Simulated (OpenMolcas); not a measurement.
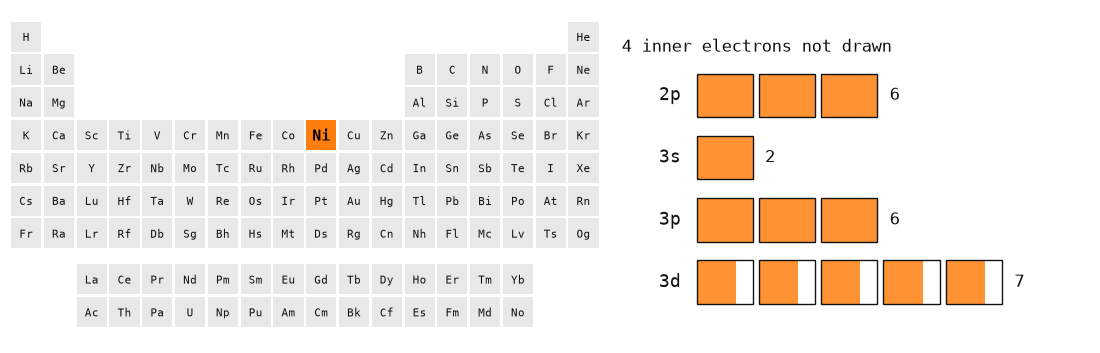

Fig. 1: Left, the place of nickel in the periodic table; right, the outer shells of the leading configuration of the lowest level: a box for each of the 2l + 1 orbitals, shaded by the share of the shell that is filled, with the electron count at the right.

**Multiconfigurational calculation: Ni³⁺ (part 1 of 2)**

Ni³⁺, among 3 point charges of −3 e at 1.8 Å, trigonal planar (D3h), whose field is part of the energies. Computed at this level: state-averaged CASSCF, active space 7 electrons in the shell 3d, basis ANO-RCC-VDZP, DKH2 scalar Hamiltonian, spin-orbit coupling by RASSI with atomic mean-field integrals (OpenMolcas).

## Log (extracts)
```
--- SEWARD ---
Basis set label: NI.ANO-RCC...5S4P2D1F.

      Electronic valence basis set:
      ------------------
      Associated Effective Charge  28.000000 au
      Associated Actual Charge     28.000000 au
      Nuclear Model: Point charge

      Shell  nPrim  nBasis  Cartesian Spherical Contaminant
         s      21       5        X
         p      15       4        X
         d      10       2                 X
         f       6       1                 X
                  Relativistic Douglas-Kroll-Hess integrals:
                    - DKH order of Hamiltonian: 2
                    - DKH order of Properties : 0
                  Atomic mean-field integrals
--- RASSCF ---
Wave function specifications:
      -----------------------------

      Number of closed shell electrons          18
      Number of electrons in active shells       7
      Max number of holes in RAS1 space          0
      Max nr of electrons in RAS3 space          0
      Number of inactive orbitals                9
      Number of active orbitals                  5
      Number of secondary orbitals              20
      Spin quantum number                      1.5
      State symmetry                             1
Orbital specifications:
      -----------------------

      Symmetry species                           1
                                                 a
      Frozen orbitals                            0
      Inactive orbitals                          9
      Active orbitals                            5
      RAS1 orbitals                              0
      RAS2 orbitals                              5
      RAS3 orbitals                              0
      Secondary orbitals                        20
      Deleted orbitals                           0
      Number of basis functions                 34
      Number of CSFs                            10
      Number of root(s) required                10
      Iter CI   SX   CI       RASSCF       Energy    max ROT     max BLB   max BLB  Level Ln srch  Step   QN
          iter iter root      energy       change     param      element    value   shift minimum  type update
 Nr of preliminary CI iterations:   1
      Total energies have been shifted. Add                -1000.00 au
        1   1    8    0  -524.47814642    0.00E+00  -1.70E-01*  14  27 1  6.89E-01*  0.00   0.00    SX    NO
        2   1    9    0  -524.80080729   -3.23E-01* -8.02E-02    9  22 1  4.33E-01*  0.30   0.00    SX    NO
        3   1    8    0  -524.86309604   -6.23E-02* -5.26E-02    7  20 1 -1.99E-01*  0.00   0.00    SX    NO
        4   1    8    0  -524.87524796   -1.22E-02* -4.09E-02    9  22 1  1.53E-01*  0.19   0.00    SX    NO
        5   1    8    0  -524.88407952   -8.83E-03* -1.56E-02    7  20 1 -1.11E-01*  0.03   0.59    LS   YES
        6   1    7    0  -524.89260470   -8.53E-03*  2.42E-03    7  20 1 -1.02E-02*  0.09   1.08    QN   YES
        7   1    6    0  -524.89267731   -7.26E-05*  9.37E-04   12  15 1 -9.67E-04*  0.10   1.13    QN   YES
        8   1    6    0  -524.89267993   -2.62E-06* -1.91E-04   12  25 1 -3.30E-04*  0.10   1.16    QN   YES
        9   1    5    0  -524.89268003   -9.67E-08* -1.34E-05   12  25 1 -4.22E-05   0.10   1.07    QN   YES
       10   1    3    0  -524.89268003   -1.13E-09  -1.19E-06   12  25 1 -3.36E-06   0.10   1.11    QN   YES
      Convergence after 10 iterations
       11   1    3    0  -524.89268003   -2.18E-11  -1.19E-06   11  24 1  4.74E-07   0.10   1.11    QN   YES
      Natural orbitals and occupation numbers for root  1
      sym 1:   1.042260   1.957740   1.000000   1.957740   1.042260
      Natural orbitals and occupation numbers for root  2
      sym 1:   1.116089   1.000000   1.883911   1.883911   1.116089
      Natural orbitals and occupation numbers for root  3
      sym 1:   1.116089   1.883911   1.883911   1.000000   1.116089
::    RASSCF root number  1 Total energy:  -1524.94920352
::    RASSCF root number  2 Total energy:  -1524.94802957
::    RASSCF root number  3 Total energy:  -1524.94802957
::    RASSCF root number  4 Total energy:  -1524.92096360
::    RASSCF root number  5 Total energy:  -1524.92096359
::    RASSCF root number  6 Total energy:  -1524.90244452
::    RASSCF root number  7 Total energy:  -1524.90243500
::    RASSCF root number  8 Total energy:  -1524.83849053
::    RASSCF root number  9 Total energy:  -1524.83849053
::    RASSCF root number 10 Total energy:  -1524.75774986
--- RASSCF ---
Wave function specifications:
      -----------------------------

      Number of closed shell electrons          18
      Number of electrons in active shells       7
      Max number of holes in RAS1 space          0
      Max nr of electrons in RAS3 space          0
      Number of inactive orbitals                9
      Number of active orbitals                  5
      Number of secondary orbitals              20
      Spin quantum number                      0.5
      State symmetry                             1
Orbital specifications:
      -----------------------

      Symmetry species                           1
                                                 a
      Frozen orbitals                            0
      Inactive orbitals                          9
      Active orbitals                            5
      RAS1 orbitals                              0
      RAS2 orbitals                              5
      RAS3 orbitals                              0
      Secondary orbitals                        20
      Deleted orbitals                           0
      Number of basis functions                 34
      Number of CSFs                            40
      Number of root(s) required                40
      Iter CI   SX   CI       RASSCF       Energy    max ROT     max BLB   max BLB  Level Ln srch  Step   QN
          iter iter root      energy       change     param      element    value   shift minimum  type update
 Nr of preliminary CI iterations:   1
      Total energies have been shifted. Add                -1000.00 au
        1   1    7    0  -524.75438078    0.00E+00   4.53E-03   13  27 1  1.35E-02*  0.08   0.00    SX    NO
        2   1    8    0  -524.75463861   -2.58E-04* -2.86E-03    8  21 1 -1.71E-02*  0.06   0.00    SX    NO
        3   1    8    0  -524.75469759   -5.90E-05* -2.40E-03    8  21 1  1.09E-02*  0.08   0.00    SX    NO
        4   1    8    0  -524.75473376   -3.62E-05* -1.88E-03    8  21 1 -9.12E-03*  0.07   0.00    SX    NO
        5   1    7    0  -524.75475578   -2.20E-05* -8.32E-04    8  21 1  7.20E-03*  0.08   0.56    LS   YES
        6   1    5    0  -524.75479496   -3.92E-05* -1.61E-05   12  25 1 -3.14E-05   0.07   1.01    QN   YES
        7   1    4    0  -524.75479497   -3.52E-09  -3.90E-06    8  21 1 -9.68E-06   0.07   1.16    QN   YES
      Convergence after  7 iterations
        8   1    4    0  -524.75479497   -1.20E-10  -3.90E-06   11  24 1  7.80E-07   0.07   1.16    QN   YES
      Natural orbitals and occupation numbers for root  1
      sym 1:   1.001085   1.499999   1.999999   1.500000   0.998917
      Natural orbitals and occupation numbers for root  2
      sym 1:   0.998918   1.500000   1.999999   1.499999   1.001085
      Natural orbitals and occupation numbers for root  3
      sym 1:   1.071706   1.857344   1.143872   1.855449   1.071629
::    RASSCF root number  1 Total energy:  -1524.84945385
::    RASSCF root number  2 Total energy:  -1524.84945385
::    RASSCF root number  3 Total energy:  -1524.84826633
::    RASSCF root number  4 Total energy:  -1524.84826633
::    RASSCF root number  5 Total energy:  -1524.84548844
::    RASSCF root number  6 Total energy:  -1524.84533106
::    RASSCF root number  7 Total energy:  -1524.84236311
::    RASSCF root number  8 Total energy:  -1524.84236311
::    RASSCF root number  9 Total energy:  -1524.83420977
::    RASSCF root number 10 Total energy:  -1524.83420977
::    RASSCF root number 11 Total energy:  -1524.82668617
::    RASSCF root number 12 Total energy:  -1524.82497197
::    RASSCF root number 13 Total energy:  -1524.82497197
::    RASSCF root number 14 Total energy:  -1524.81271148
::    RASSCF root number 15 Total energy:  -1524.80665493
::    RASSCF root number 16 Total energy:  -1524.80665493
::    RASSCF root number 17 Total energy:  -1524.79409902
::    RASSCF root number 18 Total energy:  -1524.79289642
::    RASSCF root number 19 Total energy:  -1524.79289642
::    RASSCF root number 20 Total energy:  -1524.78552316
::    RASSCF root number 21 Total energy:  -1524.78542849
::    RASSCF root number 22 Total energy:  -1524.77452245
::    RASSCF root number 23 Total energy:  -1524.77385572
::    RASSCF root number 24 Total energy:  -1524.77385571
::    RASSCF root number 25 Total energy:  -1524.76788961
::    RASSCF root number 26 Total energy:  -1524.76788961
::    RASSCF root number 27 Total energy:  -1524.75817766
::    RASSCF root number 28 Total energy:  -1524.75817766
::    RASSCF root number 29 Total energy:  -1524.70493298
::    RASSCF root number 30 Total energy:  -1524.70471081
```

(Continued in part 2.) Outcome of the run: converged.

The OpenMolcas run behind this took 9 s of wall time on one thread of Arm Neoverse V2. Command: `OMP_NUM_THREADS=1 MOLCAS_MEM=1689 MOLCAS_PROJECT=a pymolcas a.inp > a.log`. The host was shared with other jobs.
